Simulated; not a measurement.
# MoHO+ (septet): one geometry, many settings

What do other methods and options give for MoHO+ (septet) at this geometry, and how long do they take?

The runs use an electronic-structure code, Gaussian basis; the settings change from run to run.

26 further runs of the same task are left out: 9 for a known fault of the program, 8 that didn't finish, 9 set aside as unsound or not needed.

### Step 1. The system

The geometry is a PBE0/def2-TZVP stationary point (not a proven minimum). No spin-orbit coupling is included. Elements past krypton take def2 core potentials.

3 atoms, charge 1, spin multiplicity 7.

Atoms are counted from 1 here; the program's logs count them from 0.

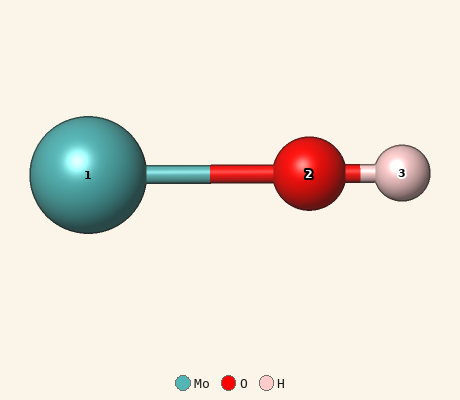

The geometry (molybdenum teal, oxygen red, hydrogen pink); atoms are numbered from 1 in the order of the file.

### Step 2. CCSD(T) on ROHF/def2-SVP

Input file in.yaml:

```yaml
crystal:
  periodic: [false, false, false]
  atoms:
    - {symbol: Mo, position_ang: [0.000000, 0.000000, 1.877700]}
    - {symbol: O, position_ang: [0.000000, 0.000000, -0.450800]}
    - {symbol: H, position_ang: [0.000000, 0.000000, -1.426900]}
basis:
  gaussian: {orbitals: def2-SVP}
total_charge: 1
magnetization: {spin_polarized: false, initial_magnetization: 6}
correlation: {method: ccsd_t, electrons: valence, diis_vectors: 12}
accuracy: high
scf: {lower_state_search: off}
```

Command:

```sh
> dft run in.yaml --threads 1 --pin off --events-out ev --progress --plain --max-ram 2393MiB
```

The log of the run:

```text
Functional definition: HF
  name "HF"
  cite "Fock, Z. Phys. 61, 126 (1930) doi:10.1007/BF01340294"
  parent pbe
  exchange = exact_x
  correlation = 0
these checks for a lower state are left out or cut short: stability, starts, cluster_reference, orbital_swaps, neighbouring_geometries, increment
948 factors; integrals over basis functions are off by at most 3.5e-9 eV
mean field evaluation 1: about -3879.5345 eV, gradient 2.9e1 eV
mean field evaluation 2: about -3879.6043 eV, gradient 2.9e1 eV
mean field evaluation 4: about -3881.6487 eV, gradient 2.5e0 eV
mean field evaluation 8: about -3881.8487 eV, gradient 1.1e0 eV
mean field evaluation 16: about -3881.9506 eV, gradient 1.0e-5 eV
mean field -3881.95055906 eV, -142.6590517650 hartree, gradient 2.2e-8 eV, S^2 12.000000; 0 other end points of the search recorded, 0 dependent functions left out
1 core orbitals not correlated: weight in the atoms' cores, before any rotation towards them, 1.000 or more for the frozen orbitals, at most 0.000 for the correlated occupied ones
reference -3881.95055906 eV, -142.6590517650 hartree; 13, 7 occupied and 36, 42 virtual orbitals, 948 factors
second order -9.10455223 eV of doubles, -0.10883697 eV of singles
cycle   1  -9.52461020 eV  change   -3.1e-1 eV  update   5.5e-2
cycle   2  -9.67821368 eV  change   -1.5e-1 eV  update   1.8e-2
cycle   3  -9.70829064 eV  change   -3.0e-2 eV  update   1.2e-2
cycle   4  -9.70871683 eV  change   -4.3e-4 eV  update   8.8e-3
cycle   5  -9.71061723 eV  change   -1.9e-3 eV  update   6.2e-3
cycle   6  -9.71493023 eV  change   -4.3e-3 eV  update   3.6e-3
cycle   7  -9.71392803 eV  change    1.0e-3 eV  update   1.5e-3
cycle   8  -9.71347440 eV  change    4.5e-4 eV  update   5.8e-4
cycle   9  -9.71349758 eV  change   -2.3e-5 eV  update   2.5e-4
cycle  10  -9.71348594 eV  change    1.2e-5 eV  update   1.1e-4
cycle  11  -9.71346818 eV  change    1.8e-5 eV  update   6.2e-5
cycle  12  -9.71347509 eV  change   -6.9e-6 eV  update   3.6e-5
cycle  13  -9.71347722 eV  change   -2.1e-6 eV  update   2.3e-5
cycle  14  -9.71347758 eV  change   -3.6e-7 eV  update   1.4e-5
cycle  15  -9.71347871 eV  change   -1.1e-6 eV  update   7.9e-6
cycle  16  -9.71347739 eV  change    1.3e-6 eV  update   3.8e-6
cycle  17  -9.71347709 eV  change    3.0e-7 eV  update   2.0e-6
cycle  18  -9.71347655 eV  change    5.5e-7 eV  update   1.2e-6
cycle  19  -9.71347632 eV  change    2.3e-7 eV  update   6.9e-7
cycle  20  -9.71347619 eV  change    1.3e-7 eV  update   3.9e-7
cycle  21  -9.71347631 eV  change   -1.3e-7 eV  update   1.7e-7
cycle  22  -9.71347640 eV  change   -8.9e-8 eV  update   6.8e-8
cycle  23  -9.71347640 eV  change    4.5e-9 eV  update   3.4e-8
cycle  24  -9.71347639 eV  change    1.1e-8 eV  update   1.9e-8
cycle  25  -9.71347610 eV  change    2.9e-7 eV  update   5.1e-8
cycle  26  -9.71347609 eV  change    1.5e-8 eV  update   1.3e-8
cycle  27  -9.71347608 eV  change    1.0e-9 eV  update   4.5e-9
cycle  28  -9.71347608 eV  change   6.4e-10 eV  update   2.1e-9
perturbative correction -0.15222325 eV, -0.0055941014 hartree
Total energy: -3891.81625840 eV, -143.0216095284 hartree
Checks for a lower state left out: stability, starts, cluster_reference, orbital_swaps, neighbouring_geometries, increment
```

Wall time 5.5 s (1 thread of Arm Neoverse V2, shared host).

From the report: correlation -9.8657 eV; T1 0.022; largest double amplitude 0.04.

### Step 3. CCSD(T) on ROHF/def2-SVP

Changes to in.yaml since step 2:

```diff
@@ -10,4 +10,3 @@
 magnetization: {spin_polarized: false, initial_magnetization: 6}
-correlation: {method: ccsd_t, electrons: valence, diis_vectors: 12}
-accuracy: high
+correlation: {method: ccsd_t, electrons: outside_noble_gas}
 scf: {lower_state_search: off}
```

The command is unchanged.

The log of the run:

```text
Functional definition: HF
  name "HF"
  cite "Fock, Z. Phys. 61, 126 (1930) doi:10.1007/BF01340294"
  parent pbe
  exchange = exact_x
  correlation = 0
these checks for a lower state are left out or cut short: stability, starts, cluster_reference, orbital_swaps, neighbouring_geometries, increment
508 factors; integrals over basis functions are off by at most 1.2e-3 eV
mean field evaluation 1: about -3879.5375 eV, gradient 2.9e1 eV
mean field evaluation 2: about -3879.6048 eV, gradient 2.9e1 eV
mean field evaluation 4: about -3881.6484 eV, gradient 2.5e0 eV
mean field evaluation 8: about -3881.8485 eV, gradient 1.1e0 eV
mean field evaluation 16: about -3881.9504 eV, gradient 1.1e-5 eV
mean field -3881.95035884 eV, -142.6590444070 hartree, gradient 1.4e-6 eV, S^2 12.000000; 0 other end points of the search recorded, 0 dependent functions left out
5 core orbitals not correlated: weight in the atoms' cores, before any rotation towards them, 0.998 or more for the frozen orbitals, at most 0.001 for the correlated occupied ones
reference -3881.95035884 eV, -142.6590444070 hartree; 9, 3 occupied and 36, 42 virtual orbitals, 508 factors
second order -5.27081309 eV of doubles, -0.07723714 eV of singles
cycle   1  -5.76618354 eV  change   -4.2e-1 eV  update   4.1e-2
cycle   2  -5.88764647 eV  change   -1.2e-1 eV  update   1.4e-2
cycle   3  -5.90696661 eV  change   -1.9e-2 eV  update   6.5e-3
cycle   4  -5.90655650 eV  change    4.1e-4 eV  update   3.2e-3
cycle   5  -5.90716081 eV  change   -6.0e-4 eV  update   1.9e-3
cycle   6  -5.90787628 eV  change   -7.2e-4 eV  update   1.2e-3
cycle   7  -5.90787575 eV  change    5.4e-7 eV  update   7.3e-4
cycle   8  -5.90773757 eV  change    1.4e-4 eV  update   3.4e-4
cycle   9  -5.90766787 eV  change    7.0e-5 eV  update   1.5e-4
cycle  10  -5.90766094 eV  change    6.9e-6 eV  update   6.3e-5
cycle  11  -5.90766142 eV  change   -4.7e-7 eV  update   3.0e-5
cycle  12  -5.90766122 eV  change    2.0e-7 eV  update   1.4e-5
perturbative correction -0.07472311 eV, -0.0027460237 hartree
Total energy: -3887.93274317 eV, -142.8788929760 hartree
Checks for a lower state left out: stability, starts, cluster_reference, orbital_swaps, neighbouring_geometries, increment
```

It took 1.1 s on 1 thread of Arm Neoverse V2, shared host.

From the report: correlation -5.9824 eV; T1 0.012; largest double amplitude 0.04.

### Step 4. BCCD(T) on ROHF/def2-SVP

Changes to in.yaml since step 3:

```diff
@@ -10,3 +10,3 @@
 magnetization: {spin_polarized: false, initial_magnetization: 6}
-correlation: {method: ccsd_t, electrons: outside_noble_gas}
-scf: {lower_state_search: off}
+correlation: {method: bccd_t, electrons: outside_noble_gas}
+output: {forces: true}
```

Same command.

The log of the run:

```text
Functional definition: HF
  name "HF"
  cite "Fock, Z. Phys. 61, 126 (1930) doi:10.1007/BF01340294"
  parent pbe
  exchange = exact_x
  correlation = 0
508 factors; integrals over basis functions are off by at most 1.2e-3 eV
mean field evaluation 1: about -3879.5375 eV, gradient 2.9e1 eV
mean field evaluation 2: about -3879.6048 eV, gradient 2.9e1 eV
mean field evaluation 4: about -3881.6484 eV, gradient 2.5e0 eV
mean field evaluation 8: about -3881.8485 eV, gradient 1.1e0 eV
mean field evaluation 16: about -3881.9504 eV, gradient 1.1e-5 eV
mean field evaluation 32: about -3881.9305 eV, gradient 7.4e-1 eV
mean field evaluation 64: about -3881.9504 eV, gradient 2.6e-6 eV
mean field evaluation 96: about -3880.9555 eV, gradient 2.8e0 eV
mean field evaluation 128: about -3880.3741 eV, gradient 2.6e-1 eV
mean field evaluation 160: about -3880.3714 eV, gradient 9.3e-1 eV
mean field evaluation 192: about -3880.4742 eV, gradient 3.7e-3 eV
mean field evaluation 224: about -3880.4742 eV, gradient 1.5e-4 eV
mean field evaluation 256: about -3880.3087 eV, gradient 3.0e-2 eV
mean field evaluation 288: about -3880.1664 eV, gradient 3.2e-2 eV
mean field evaluation 320: about -3880.1659 eV, gradient 3.9e-3 eV
mean field evaluation 352: about -3881.9023 eV, gradient 1.0e0 eV
mean field evaluation 384: about -3881.9498 eV, gradient 2.0e-1 eV
mean field evaluation 416: about -3880.3744 eV, gradient 5.4e-4 eV
mean field evaluation 448: about -3880.1659 eV, gradient 2.8e-2 eV
mean field evaluation 480: about -3880.1363 eV, gradient 2.0e0 eV
mean field evaluation 512: about -3880.3087 eV, gradient 2.1e-3 eV
mean field evaluation 544: about -3881.9496 eV, gradient 3.0e-1 eV
mean field evaluation 576: about -3880.3087 eV, gradient 4.3e-2 eV
mean field evaluation 608: about -3880.4477 eV, gradient 9.2e-1 eV
mean field evaluation 640: about -3880.3582 eV, gradient 1.3e0 eV
mean field evaluation 672: about -3880.3713 eV, gradient 1.4e0 eV
mean field evaluation 704: about -3880.0684 eV, gradient 4.0e-1 eV
mean field -3881.95035884 eV, -142.6590444070 hartree, gradient 1.4e-6 eV, S^2 12.000000; 13 other end points of the search recorded, 0 dependent functions left out
mean field evaluation 736: about -3882.0914 eV, gradient 4.9e-1 eV
mean field evaluation 768: about -3880.5019 eV, gradient 3.4e-3 eV
mean field evaluation 800: about -3881.7341 eV, gradient 2.0e0 eV
determinant -3881.95035884 eV, -142.6590444070 hartree, with singles and doubles -3887.85751963 eV, -142.8761285619 hartree
determinant -3880.47419988 eV, -142.6047965658 hartree, with singles and doubles -3886.24788393 eV, -142.8169755410 hartree
determinant -3880.37440243 eV, -142.6011290770 hartree, with singles and doubles -3886.11785021 eV, -142.8121968898 hartree
determinant -3880.30873376 eV, -142.5987157979 hartree, with singles and doubles -3886.04057440 eV, -142.8093570563 hartree
determinant -3880.16713590 eV, -142.5935121726 hartree, with singles and doubles -3885.90346597 eV, -142.8043184143 hartree
determinant -3880.16587229 eV, -142.5934657359 hartree, with singles and doubles -3885.90237789 eV, -142.8042784281 hartree
5 core orbitals not correlated: weight in the atoms' cores, before any rotation towards them, 0.998 or more for the frozen orbitals, at most 0.001 for the correlated occupied ones
reference -3881.95035884 eV, -142.6590444070 hartree; 9, 3 occupied and 36, 42 virtual orbitals, 508 factors
second order -5.27081309 eV of doubles, -0.07723714 eV of singles
cycle   1  -5.90360916 eV  change    3.6e-3 eV  update   3.7e-3
cycle   2  -5.90301886 eV  change    5.9e-4 eV  update   1.3e-3
cycle   3  -5.90270688 eV  change    3.1e-4 eV  update   8.5e-4
cycle   4  -5.90238139 eV  change    3.3e-4 eV  update   5.6e-4
cycle   5  -5.90245449 eV  change   -7.3e-5 eV  update   3.5e-4
cycle   6  -5.90250913 eV  change   -5.5e-5 eV  update   1.6e-4
cycle   7  -5.90250587 eV  change    3.3e-6 eV  update   5.7e-5
cycle   8  -5.90251134 eV  change   -5.5e-6 eV  update   2.0e-5
cycle   9  -5.90251470 eV  change   -3.4e-6 eV  update   8.9e-6
cycle  10  -5.90251530 eV  change   -6.0e-7 eV  update   4.4e-6
cycle  11  -5.90251679 eV  change   -1.5e-6 eV  update   2.7e-6
cycle  12  -5.90251651 eV  change    2.7e-7 eV  update   1.4e-6
cycle  13  -5.90251597 eV  change    5.4e-7 eV  update   8.4e-7
cycle  14  -5.90251586 eV  change    1.1e-7 eV  update   4.5e-7
perturbative correction -0.07972282 eV, -0.0029297596 hartree
the calculation of the forces begins
Total energy: -3887.93259752 eV, -142.8788876237 hartree
Atom 0 at     0.000000     0.000000     1.877700 Å, force    -0.000000    -0.000000     0.391450 eV/Å
Atom 1 at     0.000000     0.000000    -0.450800 Å, force    -0.000000    -0.000000    -0.222056 eV/Å
Atom 2 at     0.000000     0.000000    -1.426900 Å, force     0.000000     0.000000    -0.169394 eV/Å
Dipole moment:    -0.000000     0.000000    -0.257424 e Å
```

Run time: 13 s. Hardware: 1 thread of Arm Neoverse V2, shared host.

From the report: correlation -5.9822 eV; largest double amplitude 0.04.

### Step 5. BCCD(T) on ROHF/def2-SVP

Changes to in.yaml since step 4:

```diff
@@ -11,2 +11,3 @@
 correlation: {method: bccd_t, electrons: outside_noble_gas}
+scf: {lower_state_search: full}
 output: {forces: true}
```

Same command.

The log of the run:

```text
Functional definition: HF
  name "HF"
  cite "Fock, Z. Phys. 61, 126 (1930) doi:10.1007/BF01340294"
  parent pbe
  exchange = exact_x
  correlation = 0
508 factors; integrals over basis functions are off by at most 1.2e-3 eV
mean field evaluation 1: about -3879.5375 eV, gradient 2.9e1 eV
mean field evaluation 2: about -3879.6048 eV, gradient 2.9e1 eV
mean field evaluation 4: about -3881.6484 eV, gradient 2.5e0 eV
mean field evaluation 8: about -3881.8485 eV, gradient 1.1e0 eV
mean field evaluation 16: about -3881.9504 eV, gradient 1.1e-5 eV
mean field evaluation 32: about -3881.9305 eV, gradient 7.4e-1 eV
mean field evaluation 64: about -3881.9504 eV, gradient 2.6e-6 eV
mean field evaluation 96: about -3880.9555 eV, gradient 2.8e0 eV
mean field evaluation 128: about -3880.3741 eV, gradient 2.6e-1 eV
mean field evaluation 160: about -3786.3091 eV, gradient 6.0e1 eV
mean field evaluation 192: about -3826.7625 eV, gradient 4.4e1 eV
mean field evaluation 224: about -3881.9353 eV, gradient 6.0e-1 eV
mean field evaluation 256: about -3880.3087 eV, gradient 2.6e-6 eV
mean field evaluation 288: about -3879.4111 eV, gradient 1.5e1 eV
mean field evaluation 320: about -3880.0150 eV, gradient 3.0e0 eV
mean field evaluation 352: about -3881.9504 eV, gradient 5.4e-3 eV
mean field evaluation 384: about -3880.4741 eV, gradient 1.4e-2 eV
mean field evaluation 416: about -3880.4742 eV, gradient 4.2e-3 eV
mean field evaluation 448: about -3880.3087 eV, gradient 4.1e-4 eV
mean field evaluation 480: about -3880.1673 eV, gradient 1.1e-1 eV
mean field evaluation 512: about -3880.1675 eV, gradient 1.2e-1 eV
mean field evaluation 544: about -3877.7304 eV, gradient 3.0e1 eV
mean field evaluation 576: about -3881.9411 eV, gradient 5.0e-1 eV
mean field evaluation 608: about -3880.3740 eV, gradient 1.7e-1 eV
mean field evaluation 640: about -3880.1677 eV, gradient 6.0e-2 eV
mean field evaluation 672: about -3880.1671 eV, gradient 4.1e-2 eV
mean field evaluation 704: about -3880.2845 eV, gradient 2.0e0 eV
mean field evaluation 736: about -3879.1996 eV, gradient 1.1e1 eV
mean field evaluation 768: about -3881.9504 eV, gradient 1.3e-3 eV
mean field evaluation 800: about -3880.4742 eV, gradient 5.0e-2 eV
mean field evaluation 832: about -3880.1671 eV, gradient 3.7e-2 eV
mean field evaluation 864: about -3880.3087 eV, gradient 4.0e-2 eV
mean field evaluation 896: about -3880.3743 eV, gradient 8.2e-2 eV
mean field evaluation 928: about -3878.8089 eV, gradient 1.2e1 eV
mean field evaluation 960: about -3879.4232 eV, gradient 1.0e1 eV
mean field -3881.95035884 eV, -142.6590444070 hartree, gradient 1.4e-6 eV, S^2 12.000000; 20 other end points of the search recorded, 0 dependent functions left out
mean field evaluation 992: about -3882.1025 eV, gradient 2.3e-4 eV
mean field evaluation 1024: about -3880.6748 eV, gradient 1.0e0 eV
mean field evaluation 1056: about -3882.0019 eV, gradient 3.8e0 eV
mean field evaluation 1088: about -3880.5676 eV, gradient 3.9e-4 eV
determinant -3881.95035884 eV, -142.6590444070 hartree, with singles and doubles -3887.85751963 eV, -142.8761285619 hartree
determinant -3880.47419988 eV, -142.6047965658 hartree, with singles and doubles -3886.24788393 eV, -142.8169755410 hartree
determinant -3880.37440243 eV, -142.6011290770 hartree, with singles and doubles -3886.11785021 eV, -142.8121968898 hartree
determinant -3880.30873376 eV, -142.5987157979 hartree, with singles and doubles -3886.04057486 eV, -142.8093570731 hartree
determinant -3880.16713590 eV, -142.5935121726 hartree, with singles and doubles -3885.90346635 eV, -142.8043184283 hartree
determinant -3880.16587229 eV, -142.5934657359 hartree, with singles and doubles -3885.90237789 eV, -142.8042784281 hartree
5 core orbitals not correlated: weight in the atoms' cores, before any rotation towards them, 0.998 or more for the frozen orbitals, at most 0.001 for the correlated occupied ones
reference -3881.95035884 eV, -142.6590444070 hartree; 9, 3 occupied and 36, 42 virtual orbitals, 508 factors
second order -5.27081309 eV of doubles, -0.07723714 eV of singles
cycle   1  -5.90360916 eV  change    3.6e-3 eV  update   3.7e-3
cycle   2  -5.90301886 eV  change    5.9e-4 eV  update   1.3e-3
cycle   3  -5.90270688 eV  change    3.1e-4 eV  update   8.5e-4
cycle   4  -5.90238139 eV  change    3.3e-4 eV  update   5.6e-4
cycle   5  -5.90245449 eV  change   -7.3e-5 eV  update   3.5e-4
cycle   6  -5.90250913 eV  change   -5.5e-5 eV  update   1.6e-4
cycle   7  -5.90250587 eV  change    3.3e-6 eV  update   5.7e-5
cycle   8  -5.90251134 eV  change   -5.5e-6 eV  update   2.0e-5
cycle   9  -5.90251470 eV  change   -3.4e-6 eV  update   8.9e-6
cycle  10  -5.90251530 eV  change   -6.0e-7 eV  update   4.4e-6
cycle  11  -5.90251679 eV  change   -1.5e-6 eV  update   2.7e-6
cycle  12  -5.90251651 eV  change    2.7e-7 eV  update   1.4e-6
cycle  13  -5.90251597 eV  change    5.4e-7 eV  update   8.4e-7
cycle  14  -5.90251586 eV  change    1.1e-7 eV  update   4.5e-7
perturbative correction -0.07972282 eV, -0.0029297596 hartree
the calculation of the forces begins
Total energy: -3887.93259752 eV, -142.8788876237 hartree
Atom 0 at     0.000000     0.000000     1.877700 Å, force    -0.000000    -0.000000     0.391450 eV/Å
Atom 1 at     0.000000     0.000000    -0.450800 Å, force    -0.000000    -0.000000    -0.222056 eV/Å
Atom 2 at     0.000000     0.000000    -1.426900 Å, force     0.000000     0.000000    -0.169394 eV/Å
Dipole moment:    -0.000000     0.000000    -0.257424 e Å
```

Run time: 14 s. Hardware: 1 thread of Arm Neoverse V2, shared host.

From the report: correlation -5.9822 eV; largest double amplitude 0.04.

### Step 6. All runs side by side

| level | correlated | functions | energy (eV) | time |
| --- | --- | --- | --- | --- |
| CCSD(T) on ROHF/def2-SVP | valence | 50 | -3891.8163 | 5.5 s |
| CCSD(T) on ROHF/def2-SVP | outside noble gas | 50 | -3887.9327 | 1.1 s |
| BCCD(T) on ROHF/def2-SVP | outside noble gas | 50 | -3887.9326 | 13 s |
| BCCD(T) on ROHF/def2-SVP | outside noble gas | 50 | -3887.9326 | 14 s |

### Step 7. What came out

| quantity | value |
| --- | --- |
| runs | 4 |
| quickest | CCSD(T) on ROHF/def2-SVP, 1.1 s |
| slowest | BCCD(T) on ROHF/def2-SVP, 14 s |

What this shows: Total energies in different bases, with other cores or another treatment of relativity can't be set against each other. BCCD(T) on ROHF/def2-SVP took 12 times as long as CCSD(T) on ROHF/def2-SVP; the jobs differ in more than the method.
